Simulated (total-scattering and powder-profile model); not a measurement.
# Pair distribution function of Ru₇B₃

Ru₇B₃ in the hexagonal space group P6₃mc, with a = 7.467 Å and c = 4.710 Å. The reduced pair distribution function G(r) below was computed from this structure for X-rays, with data up to Q = 22 Å⁻¹.

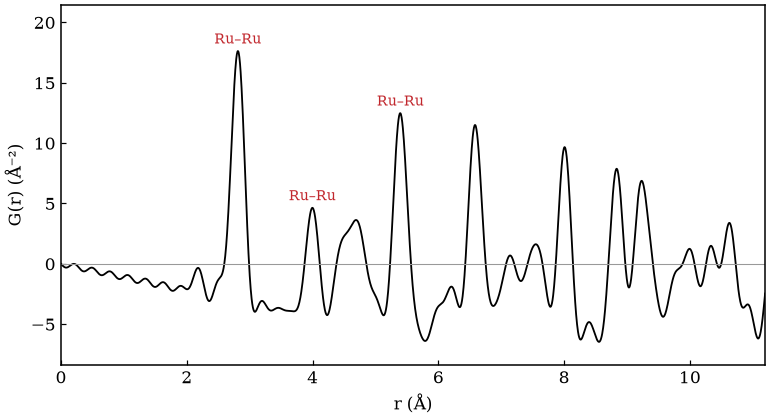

Ru–B pairs make the first peak, at 2.18 Å. In the structure Ru has on average 2.6 B neighbours at 2.15 to 2.20 Å. Next come Ru–Ru pairs at 2.61 to 2.87 Å, Ru–B pairs at 2.66 Å and Ru–B pairs at 2.86 Å. With X-rays a pair counts by the product of its electrons: Ru–Ru weighs 77 times as much as B–B. Below the first distance there are no pairs, so G(r) falls along −4πρ₀r, here with ρ₀ = 0.088 atoms/Å³; the ripples on that line and between the peaks come from the cut at Q = 22 Å⁻¹.

| pair | distance (Å) | neighbours per first atom |
| --- | --- | --- |
| Ru–B | 2.15 to 2.20 | 2.6 |
| Ru–Ru | 2.61 to 2.87 | 11.1 |
| Ru–B | 2.66 | 0.9 |
| Ru–B | 2.86 | 0.4 |
| B–B | 3.28 to 3.38 | 6 |
| Ru–B | 3.70 | 0.4 |
| Ru–B | 3.90 to 4.06 | 3.4 |
